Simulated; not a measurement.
# O_i in ZnP₂O₆ by LDA and PBEsol

An O interstitial, placed in a void with 5 neighbours (O_i) in ZnP₂O₆ (C2/c), in a supercell of 72 atoms, run with LDA and with PBEsol, both on PBEsol geometries, the first with 1 × 1 × 1 k-points, the second with 2 × 2 × 2 k-points. Chemical potentials are those of the pure elements in each functional. For O this is the O-rich limit, where the defect costs the least; other conditions shift all charge states alike. Each panel has its own valence edge at zero. The table lists the levels that lie inside the gap in both.

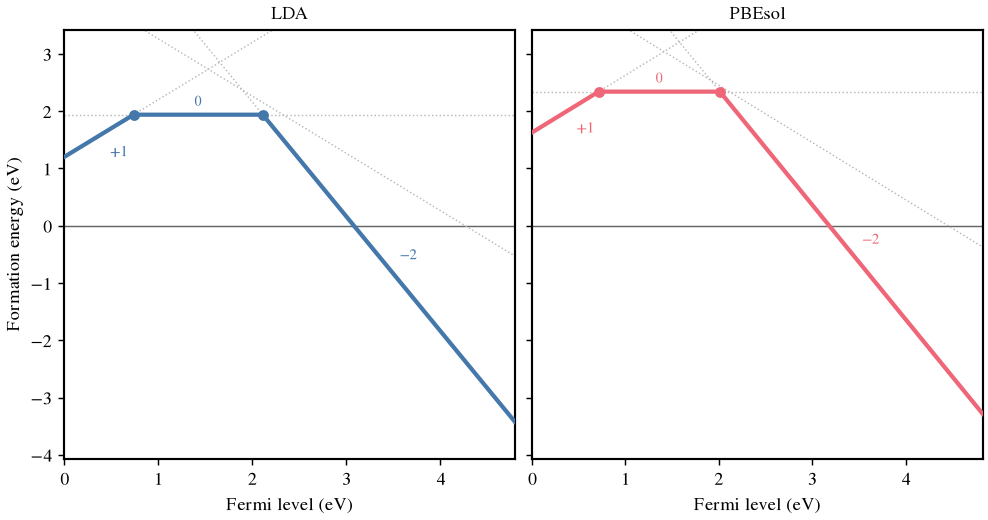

```
level above the valence edge (eV)   LDA  PBEsol
                          ε(+1/0)  0.74    0.71
                          ε(0/−2)  2.11    2.01
                              gap  4.79    4.82
```

The gap opens from 4.79 eV in LDA to 4.82 eV in PBEsol. Through the gap the lowest state goes +1 → 0 → −2 in both. Of the levels inside both gaps, counted from each one's valence edge, ε(0/−2) moves the most, down by 0.10 eV. Under these conditions the neutral defect costs 1.94 eV in LDA and 2.34 eV in PBEsol. The k-points differ too, so differences of a tenth of an eV needn't come from the functional. Charge states from +1 to −2 were run. Only this site was run; in some charge states another one may be lower. Where a line runs below zero the crystal would take up the defect until the Fermi level has moved. Dotted lines continue the other charge states. Whether ZnP₂O₆ takes this structure at room conditions isn't tested here.

Values given without a source come from calculations.

Measured cost of this study's runs, whether or not they are used above, all on 4 threads of Intel Xeon 6975P-C (Granite Rapids), shared host:

| run | level | formula | atoms | charge | k-mesh | cutoff | runs | wall time |
| --- | --- | --- | --- | --- | --- | --- | --- | --- |
| relaxation of atoms | PBEsol | Zn8P16O49 | 73 | -2 to 0 | 1×1×1 | 420 eV | 2 | 2.2 to 2.7 min each |
| relaxation of atoms | PBEsol, spin-polarised | Zn8P16O49 | 73 | -2 to +1 | 1×1×1 | 420 eV | 4 | 81 s to 7.1 min each |
| relaxation of atoms | PBEsol | ZnP2O6 | 36 | 0 | 1×1×2 | 420 eV | 1 | 3.9 s |
| SCF and bands | PBEsol | ZnP2O6 | 18 | 0 | 5×5×6 | 420 eV | 2 | 26 s each |
| SCF, from a saved state | PBEsol | Zn8P16O49 | 73 | -2 to 0 | 2×2×2 | 420 eV | 6 | 32 to 47 s each |
| SCF and fields at the nuclei, from a saved state | PBEsol, spin-polarised | Zn8P16O49 | 73 | -2 to +1 | 2×2×2 | 420 eV | 4 | 66 to 81 s each |
| SCF | PBEsol | ZnP2O6 | 36 | 0 | 2×2×4 | 420 eV | 1 | 11 s |
| place-levels (post-processing) | PBEsol | Zn8P16O49 | 73 | 0 | – | – | 1 | 0.5 s |
| SCF | LDA | Zn8P16O49 | 73 | -2 to 0 | 1×1×1 | 420 eV | 2 | 11 to 13 s each |
| SCF and fields at the nuclei | LDA, spin-polarised | Zn8P16O49 | 73 | -2 to +1 | 1×1×1 | 420 eV | 4 | 28 to 32 s each |
| SCF | LDA | ZnP2O6 | 36 | 0 | 1×1×2 | 420 eV | 1 | 2.8 s |
| SCF and bands | LDA | ZnP2O6 | 18 | 0 | 5×5×6 | 420 eV | 1 | 26 s |
| place-levels (post-processing) | LDA | Zn8P16O49 | 73 | 0 | – | – | 1 | 0.32 s |

Each time is that of one step. Some steps read the files of earlier runs, which need not all be listed here.
